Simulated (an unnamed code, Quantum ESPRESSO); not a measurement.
# The valence band of LaB6 as photoemission sees it, part 2 of 8

What would valence photoemission of LaB6 look like, and what sets its shape?

The unnamed code and Quantum ESPRESSO 7.5; DFT, PBEsol, plane-wave PAW, default files, scalar-relativistic (the session's first sound run).

So far. Step 2 (Self-consistent run, DOS and bands): The DOS rests on a finite mesh, so a small value at the Fermi level is uncertain. At the Fermi level the DOS is 0.86 states/eV a cell, and on the broadened curves B 2p holds 45 % of the total there.

## Step 3: With spin–orbit coupling

This step: DFT, PBEsol, plane-wave PAW, default files, with spin-orbit coupling (unnamed code).

Spin–orbit coupling splits and shifts levels of heavy atoms, so the bands are solved again with spinors.

Input file input.yaml:

```yaml
crystal:
  lattice:
    - [4.157, 0.0, 0.0]
    - [0.0, 4.157, 0.0]
    - [0.0, 0.0, 4.157]
  atoms:
    - { symbol: La, position: [0.0, 0.0, 0.0] }
    - { symbol: B, position: [0.5, 0.5, 0.8025] }
    - { symbol: B, position: [0.5, 0.5, 0.1975] }
    - { symbol: B, position: [0.5, 0.8025, 0.5] }
    - { symbol: B, position: [0.8025, 0.5, 0.5] }
    - { symbol: B, position: [0.5, 0.1975, 0.5] }
    - { symbol: B, position: [0.1975, 0.5, 0.5] }
kpoints:
  mp_grid: { grid: [8, 8, 8] }
  band_path:
    path:
      - [[0.0, 0.0, 0.0], [0.0, 0.5, 0.0], [0.5, 0.5, 0.0], [0.0, 0.0, 0.0], [0.5, 0.5, 0.5], [0.0, 0.5, 0.0]]
      - [[0.5, 0.5, 0.5], [0.5, 0.5, 0.0]]
    npoints: 15
scf:
  occupations: { method: fermi_dirac, width: 0.05 }
  n_extra_bands: 36
hamiltonian:
  xc: pbesol
  pseudopotentials: { kind: paw_fr }
output:
  forces: true
  stress: true
  dos:
    projected: true
    de: 0.05
    e_range: [-28, 12]
    nscf_kmesh: { grid: [14, 14, 14] }
    method: { smearing: { sigma: 0.08, scheme: gaussian } }
  fatbands: true
magnetization:
  noncollinear: true
  spin_orbit: true
```

The run is started by

```
$ dft run input.yaml --threads 2 --pin off --max-ram 6144MiB --backend cpu --events-out ev --progress --plain --runs-dir out
```

Numbers of over 12 decimals in the logs are rounded to 6 here.

Output:

```text
[...]
non-collinear run that drives no moment, with spin-orbit: no starting moment large enough to seed its density (crystal.atoms[].spin), no starting occupations that ask for one, no magnetisation constraint and no magnetic field, so the semilocal B_xc is pinned to zero
Crystal: 7 atoms, lattice volume = 71.836 Å³
Basis set: ecut = 420 eV, 1365 PW (Γ), exchange–correlation on 60×60×60 points (8 copies of the dense FFT grid, shifted against one another)
Bands: 65, of which v1, the nominal top of the filled ones, is band 29 counted from 1 (28 counted from 0)
Symmetry: 48 space group operations + 48 with time reversal
[...]
k-points: 35 of 512
Projection manifold: j_resolved (fully-relativistic pseudo-atomic orbitals)
[...]
SCF iter   1: F=—  HF=-7088.569124 eV  |F-HF|=—  |Δ(HF+E_count)|=         —  Δρ=6.97e-2  dr2=6.45e0  dr2_m=0.00e0 (ungated)  ethr=3.10e-3  |M|=0.00e0 ∫|m|=0.00e0 μB  |m|>n=0.0e0 m-floor=0.0e0 τ_xc=0.0e0  β_m=0.30  ⟨swp⟩=5.2  Hψ=10682  notcnv=0  defer=271
[...]
spin=Noncollinear: Kerker preconditioning applied to the charge; magnetization (m_x, m_y, m_z) channels mix plain (no charge-response kernel on spin).
SCF iter   2: F=—  HF=-7087.619937 eV  |F-HF|=—  |Δ(HF+E_count)|=   9.49e-1  Δρ=5.13e-2  dr2=3.66e0  dr2_m=0.00e0 (ungated)  ethr=3.10e-3  |M|=0.00e0 ∫|m|=0.00e0 μB  |m|>n=0.0e0 m-floor=0.0e0 τ_xc=0.0e0  β_m=0.65  ⟨swp⟩=2.0  Hψ=2899  notcnv=0  defer=958
[...]
SCF iter   8: F=-7086.417199 eV  HF=-7086.417199 eV  |F-HF|=4.92e-9  |Δ(HF+E_count)|=   2.40e-7  Δρ=6.44e-6  dr2=2.33e-8  dr2_m=0.00e0 (ungated)  ethr=3.45e-10  |M|=0.00e0 ∫|m|=0.00e0 μB  |m|>n=0.0e0 m-floor=0.0e0 τ_xc=0.0e0  ⟨swp⟩=11.1  Hψ=14953  notcnv=0
SCF 1 converged in 8 iterations: F = -7086.417199 eV  dr2 = 2.33e-8
[...]
NSCF: frozen V_eff on 92 k-points
[...]
SCF converged after 8 iterations
Magnetization: |M| = 0.0000 μB,  M = (+0.0000, +0.0000, +0.0000) μB
Absolute magnetization: 0.0000 μB (∫|m|)
  site 0: m = (+0.0000, +0.0000, +0.0000) μB, |m| = 0.0000 μB  (R = 1.26 Å)
  site 1: m = (+0.0000, +0.0000, +0.0000) μB, |m| = 0.0000 μB  (R = 0.68 Å)
  site 2: m = (+0.0000, +0.0000, +0.0000) μB, |m| = 0.0000 μB  (R = 0.68 Å)
  site 3: m = (+0.0000, +0.0000, +0.0000) μB, |m| = 0.0000 μB  (R = 0.68 Å)
  site 4: m = (+0.0000, +0.0000, +0.0000) μB, |m| = 0.0000 μB  (R = 0.68 Å)
  site 5: m = (+0.0000, +0.0000, +0.0000) μB, |m| = 0.0000 μB  (R = 0.68 Å)
  site 6: m = (+0.0000, +0.0000, +0.0000) μB, |m| = 0.0000 μB  (R = 0.68 Å)
Free energy (F): -7086.417199 eV
[...]
Internal energy: -7086.410558 eV  (E = F + TS)
E sigma→0 (E₀):  -7086.413879 eV
Entropy (-TS):   -0.006642 eV (-0.949 meV/atom)
Fermi energy:    11.892046 eV
[...]
--- Forces (eV/Å), atoms counted from 1 ---
  atom   1  La     0.00000000     0.00000000     0.00000000
  atom   2  B     -0.00000000     0.00000000    -0.63354841
  atom   3  B     -0.00000000     0.00000000     0.63354841
  atom   4  B      0.00000000    -0.63354841     0.00000000
  atom   5  B     -0.63354841    -0.00000000     0.00000000
  atom   6  B     -0.00000000     0.63354841     0.00000000
  atom   7  B      0.63354841     0.00000000    -0.00000000
  max |Σ_I F_I| component: 2.05e-16 eV/Å
--- Stress (GPa, compression-positive) ---
       -3.837600       0.000000       0.000000
        0.000000      -3.837600       0.000000
        0.000000       0.000000      -3.837600
  P = ⅓ Tr σ = -3.8376 GPa (-38.376 kbar)
--- Band table (eV; the first three rows and the last of 35) ---
  k-point 0: bands = [... 25 lower, 10.2333, 10.2520, 10.2520, 12.1418, 12.1418, 12.1576, 12.1576, 12.1576, ... 32 higher]
  k-point 1: bands = [... 25 lower, 9.8025, 10.2911, 10.2911, 11.4612, 11.4612, 12.6492, 12.6492, 12.6501, ... 32 higher]
  k-point 2: bands = [... 25 lower, 9.1723, 10.4216, 10.4216, 10.4741, 10.4741, 13.2448, 13.2448, 13.2805, ... 32 higher]
  k-point 34: bands = [... 25 lower, 9.6458, 9.6486, 9.6486, 13.4546, 13.4546, 13.6242, 13.6242, 13.6242, ... 32 higher]
```

The job ended after 2.3 min (2 threads of Arm Neoverse V2, shared host; peak memory 0.82 GiB; 4.6 min of CPU time).

This step gave:

| Item | Value |
| --- | --- |
| free energy | -7086.4172 eV |
| energy at zero smearing | -7086.4139 eV |
| smearing term TS | 0.006642 eV |
| pressure | -3.838 GPa |
| share of occupied states in no projected shell | 0.0028 of the occupied states in the window |
| DOS at the Fermi level | 0.9961 states/eV/cell |

The electronic bands at the labelled points (eV, zero at the Fermi level; # counts the bands kept):

```
    point    #19    #20   #21   #22   #23   #24   #25   #26
        Γ   0.17   0.17  0.19  0.19  0.19  0.19  1.49  1.49
        X  -1.33  -1.33  1.47  1.47  1.56  1.56  1.60  1.60
        M   0.98   0.98  1.06  1.06  1.87  1.87  1.94  1.94
        Γ   0.17   0.17  0.19  0.19  0.19  0.19  1.49  1.49
        R   1.49   1.49  1.66  1.66  1.66  1.66  1.80  1.80
        X  -1.33  -1.33  1.47  1.47  1.56  1.56  1.60  1.60
jump to R   1.49   1.49  1.66  1.66  1.66  1.66  1.80  1.80
        M   0.98   0.98  1.06  1.06  1.87  1.87  1.94  1.94
```

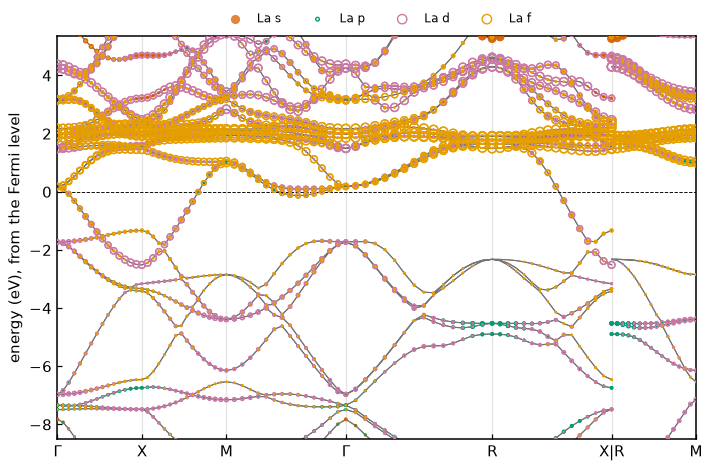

Electronic bands along the path; dots are coloured as in the legend, and their area grows with the weight.

The DOS has structure finer than the step of the table below, so its rows give means over 2 eV, whole bins alone (the curve runs from -20.3 to 6.62 eV). Peaks (eV: height): total -18.5: 9.30, -16.5: 7.75, -14.6: 7.24, 1.9: 25.7; B 2p -14.6: 3.61, -9.6: 2.01, -4.2: 3.41, -3.1: 3.68; B 2s -14.6: 2.38, -9.6: 1.61, -8.7: 0.878, -8.3: 0.855; La 5d 3.4: 3.19, 4.0: 2.51, 5.3: 1.61; La 4f 1.9: 24.1.

Table of DOS by E, zero at the Fermi level; means over each step; 7 of 9 lines; values in states/eV/cell:

```
E (eV)  total    B 2p    B 2s    La 5d    La 4f    La 6p    La 6s
   -18  1.000  0.0591  0.0202  0.00322   8.7e-5        0  0.00323
   -16   2.02   0.196   0.116   0.0110   3.1e-4        0   0.0151
   -14  0.980   0.466   0.326   0.0220   9.0e-4        0  0.00998
   -12      0       0       0        0        0        0        0
   -10   1.49   0.708   0.550   0.0848  0.00393   0.0780   0.0271
    -8   1.56   0.918   0.461   0.0904  0.00682   0.0621  0.00904
    -6   1.57    1.14   0.237    0.128   0.0109   0.0226   0.0154
    -4   3.24    2.70   0.157    0.263   0.0432   0.0633  0.00676
    -2   1.32    1.11  0.0265    0.128   0.0425  0.00421  0.00247
     0   1.06   0.439  0.0157    0.280    0.300  0.00225  0.00353
     2   7.91   0.663   0.123    0.821     6.24  0.00304  0.00891
     4   3.63   0.971   0.294     1.92    0.280  0.00504   0.0740
```

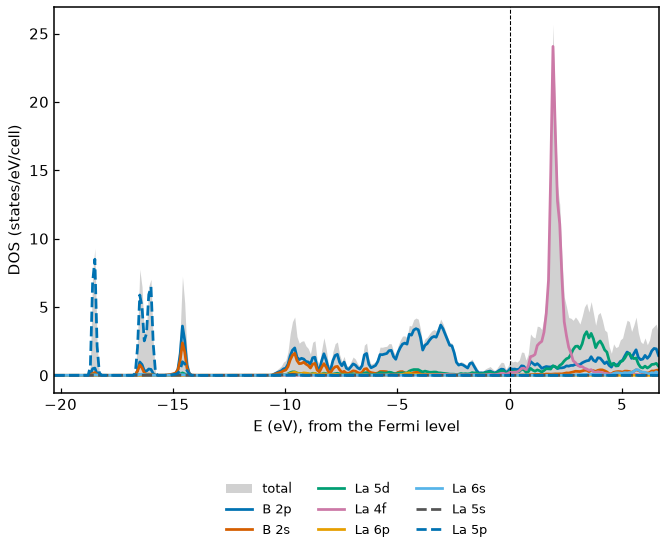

DOS, plotted against E.

Simulated valence spectra by photon energy, shown to 13 eV, since a deeper line would dwarf them at some energies; the 100 % can be that line's tail at the edge; this run's widths, added to any smearing of the DOS itself: Gaussian 0.2 eV, Lorentzian 0.1 eV. Table of intensity by binding energy, zero at the Fermi level; values in % of the maximum within 13 eV:

```
binding energy (eV)  21.2 eV  150 eV  1486.7 eV  5950 eV  8047.8 eV
                 -1    0.440   0.964      0.819    0.520      0.445
                  0     10.7    50.2       31.3     12.4       9.13
                  1     17.7    37.0       40.0     19.8       14.9
                  2     24.9    35.9       26.8     12.5       9.47
                  3     87.4    83.0       44.0     19.9       15.3
                  4     87.4    66.7       68.3     40.6       32.9
                  5     51.8    42.3       42.1     35.4       33.6
                  6     28.9    26.7       27.3     22.2       20.7
                  7     25.6    27.1       24.9     16.0       13.6
                  8     27.8    34.4       26.6     17.4       15.2
                  9     40.2    60.8       49.9     37.1       34.0
                 10     24.9    38.1       44.0     55.9       59.0
                 11    0.838    1.37       2.31     3.24       3.28
                 12        -   0.750       2.12     3.35       3.35
```

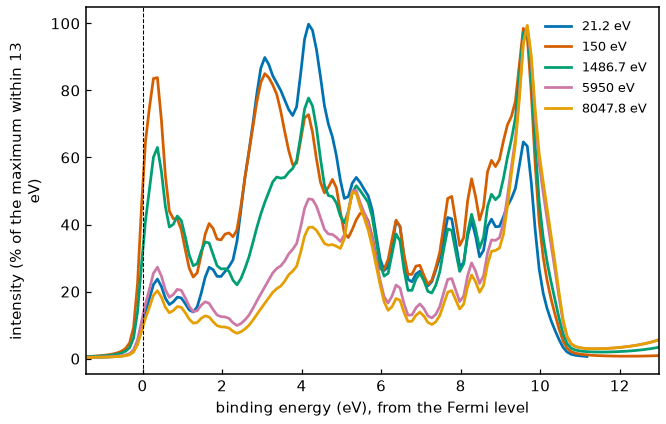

Intensity against binding energy.

Maxima picked by a test of local sharpness, so broad peaks and shoulders can be missing; peaks within 0.45 eV of a curve's cut are left out. Valence peaks, by row, the first 40 of 68 rows:

```
photon energy (eV)  binding energy (eV)  height (% of the maximum within 13 eV)  main shell  its share (%)
              21.2                  9.6                                   65.67        B 2p          59.38
              21.2                 8.75                                   41.98        B 2p          63.92
              21.2                 8.25                                   41.28        B 2p          67.16
              21.2                  7.7                                   42.99        B 2p          70.38
              21.2                 6.95                                   26.31        B 2p          69.28
              21.2                  6.4                                   41.99        B 2p          70.98
              21.2                 5.35                                   54.14        B 2p          76.59
              21.2                  4.2                                     100        B 2p          77.09
              21.2                  3.1                                   89.85        B 2p           87.4
              21.2                  1.7                                   27.56        B 2p          68.41
              21.2                  0.9                                   18.54       La 5d          59.97
              21.2                 0.35                                   23.87       La 5d          58.57
               150                 18.5                                   197.4       La 5p          95.03
               150                 16.4                                   188.5       La 5p          82.93
               150                16.05                                   185.7       La 5p          94.56
               150                14.55                                   132.4        B 2s          62.75
               150                  9.6                                     100        B 2s          73.82
               150                 8.75                                   59.49        B 2s          69.64
               150                  8.3                                   53.71        B 2s          66.59
               150                 7.75                                   49.39        B 2s          62.44
               150                 5.55                                   43.64        B 2s          33.98
               150                  4.8                                   53.59        B 2p          35.51
               150                 4.15                                   73.43       La 4f          40.08
               150                  3.1                                    85.1       La 4f           54.9
               150                 0.85                                   42.06       La 4f          87.34
               150                 0.35                                   85.58       La 4f          91.79
              1487                 18.5                                    1710       La 5p          99.56
              1487                 16.4                                    1442       La 5p          98.38
              1487                16.05                                    1602       La 5p          99.48
              1487                14.55                                   301.5       La 5p          77.74
              1487                 9.65                                     100        B 2s          40.66
              1487                 8.75                                   49.19        B 2s          46.96
              1487                  8.3                                    43.1        B 2s          46.27
              1487                  7.7                                   39.51       La 5d          44.42
              1487                  6.4                                   37.97       La 5d          56.19
              1487                 5.35                                   51.65       La 5d          56.53
              1487                  4.2                                   77.79       La 5d          73.83
              1487                  3.4                                   54.22       La 5d          63.47
              1487                  0.9                                   42.79       La 5d          73.65
              1487                 0.35                                   63.69       La 5d          62.22
```

Spectra as before, but with a recipe of its own (widths, and in some runs the light), which changes peak heights and what is resolved: Gaussian 0.2 eV, Lorentzian 0.1 eV plus 0 times the binding energy, unpolarised light, analyser at 54.7°, Fermi edge at 300 K; some photon energies differ too.

The two runs compared:

```
                               quantity  this run  base run  difference
DOS at the Fermi level (states/eV/cell)    0.9961     0.863       0.133
```

## Step 4: With a Hubbard U

This step: DFT, PBEsol+U, plane-wave PAW, default files, scalar-relativistic (unnamed code).

Semilocal functionals spread d and f electrons too much; a Hubbard U localises them.

Edit input.yaml of step 3 so:

```diff
@@ -22,6 +22,7 @@
   occupations: { method: fermi_dirac, width: 0.05 }
-  n_extra_bands: 36
+  n_extra_bands: 18
 hamiltonian:
   xc: pbesol
-  pseudopotentials: { kind: paw_fr }
+  pseudopotentials: { kind: paw }
+  hubbard: [{ species: La, l: f, u_eff: 6 }]
 output:
@@ -34,6 +35,2 @@
     nscf_kmesh: { grid: [14, 14, 14] }
-    method: { smearing: { sigma: 0.08, scheme: gaussian } }
   fatbands: true
-magnetization:
-  noncollinear: true
-  spin_orbit: true
```

Output:

```text
[...]
B: projections on atomic orbitals take those of the free atom [He] 2s2 2p1, of charge +0.00 (hamiltonian.pseudopotentials.projection_atoms); the dataset's partial waves leave at most 3.0e-9 of an orbital's norm unspanned inside its sphere
[...]
Crystal: 7 atoms, lattice volume = 71.836 Å³
Basis set: ecut = 420 eV, 1365 PW (Γ), exchange–correlation on 60×60×60 points (8 copies of the dense FFT grid, shifted against one another)
Bands: 33, of which v1, the nominal top of the filled ones, is band 15 counted from 1 (14 counted from 0)
Symmetry: 48 space group operations
[...]
k-points: 35 of 512
[...]
SCF iter   1: F=—  HF=-7083.055355 eV  |F-HF|=—  |Δ(HF+E_count)|=         —  Δρ=7.15e-2  dr2=6.98e0  ethr=3.10e-3  ⟨swp⟩=5.8  Hψ=4657  notcnv=0  defer=93
[...]
SCF iter   7: F=-7080.648297 eV  HF=-7080.648297 eV  |F-HF|=7.22e-10  |Δ(HF+E_count)|=   1.03e-7  Δρ=3.45e-6  dr2=5.75e-9  ethr=3.45e-10  ⟨swp⟩=11.5  Hψ=7506  notcnv=0
SCF 1 converged in 7 iterations: F = -7080.648297 eV  dr2 = 5.75e-9
[...]
SCF converged after 7 iterations
Free energy (F): -7080.648297 eV
[...]
Internal energy: -7080.642906 eV  (E = F + TS)
E sigma→0 (E₀):  -7080.645601 eV
Entropy (-TS):   -0.005391 eV (-0.770 meV/atom)
Fermi energy:    12.145606 eV
[...]
--- Forces (eV/Å), atoms counted from 1 ---
  atom   1  La    -0.00000000     0.00000000    -0.00000000
  atom   2  B     -0.00000000    -0.00000000    -0.71763787
  atom   3  B      0.00000000     0.00000000     0.71763787
  atom   4  B      0.00000000    -0.71763787     0.00000000
  atom   5  B     -0.71763787    -0.00000000     0.00000000
  atom   6  B     -0.00000000     0.71763787     0.00000000
  atom   7  B      0.71763787     0.00000000    -0.00000000
  max |Σ_I F_I| component: 3.33e-16 eV/Å
--- Stress (GPa, compression-positive) ---
       -2.511446       0.000000       0.000000
        0.000000      -2.511446       0.000000
        0.000000       0.000000      -2.511446
  P = ⅓ Tr σ = -2.5114 GPa (-25.114 kbar)
--- Band table (eV; the first three rows and the last of 35) ---
  k-point 0: bands = [... 11 lower, 10.2867, 10.2867, 10.2867, 12.8287, 12.8287, 12.8287, 13.3566, 13.3566, ... 14 higher]
  k-point 1: bands = [... 11 lower, 9.8798, 9.8798, 10.3569, 11.6959, 13.3899, 13.3899, 13.5342, 14.5582, ... 14 higher]
  k-point 2: bands = [... 11 lower, 9.2633, 9.2633, 10.5444, 10.5453, 13.9431, 13.9431, 14.0200, 15.0419, ... 14 higher]
  k-point 34: bands = [... 11 lower, 9.7511, 9.7511, 9.7511, 15.3152, 15.7631, 15.7631, 15.7631, 15.9626, ... 14 higher]
Occupation matrices written to <dir>
```

Wall time 11 s (2 threads); peak memory 0.53 GiB; 22 s of CPU time.

This step gave:

```yaml
free_energy: -7080.6483 eV
energy_at_zero_smearing: -7080.6456 eV
smearing_term_ts: 0.005391 eV
fermi_energy: 12.15 eV
pressure: -2.511 GPa
dos_at_the_fermi_level: 0.7575 states/eV/cell
```

The electronic bands at the labelled points (eV, zero at the Fermi level; # counts the bands kept):

```
    point     #6     #7     #8     #9    #10   #11   #12   #13
        Γ  -7.15  -1.92  -1.92  -1.92   0.62  0.62  0.62  1.15
        X  -3.48  -3.48  -3.31  -2.79  -1.33  1.32  1.32  2.05
        M  -4.59  -4.59  -2.95  -2.95   1.68  1.68  2.45  2.94
        Γ  -7.15  -1.92  -1.92  -1.92   0.62  0.62  0.62  1.15
        R  -4.86  -2.46  -2.46  -2.46   3.11  3.56  3.56  3.56
        X  -3.48  -3.48  -3.31  -2.79  -1.33  1.32  1.32  2.05
jump to R  -4.86  -2.46  -2.46  -2.46   3.11  3.56  3.56  3.56
        M  -4.59  -4.59  -2.95  -2.95   1.68  1.68  2.45  2.94
```

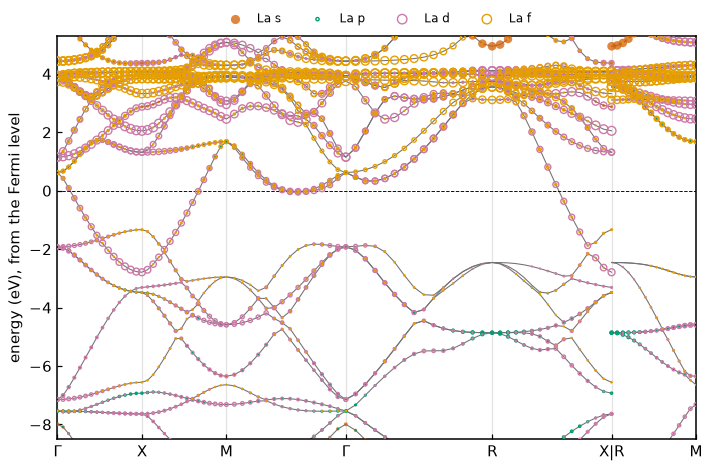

Electronic bands along the path; dots are coloured as in the legend, and their area grows with the weight.

Side by side:

```
                               quantity  this run  base run  difference
DOS at the Fermi level (states/eV/cell)    0.7575     0.863      -0.106
```

Of the bands kept, 2 cross the Fermi level on this path.

[end of part 2 of 8]

[Logs are printed without paths, hosts, clocks, repeated set-up lines and the standing remarks that a program may print on its own settings, such as how far it seeks lower states.]

[Hosts, paths, dates, database ids (printed as entryN), source tags and the programs' standing remarks are cut or masked in the printed files.]

[Maps of the electrostatic potential energy from the unnamed code leave out the sawtooth potential of an applied field or a dipole correction, so their vacuum need not be flat; work functions include it.]

[Peak lists hold at most the 14 tallest peaks of each spectrum; further lines can be left out.]
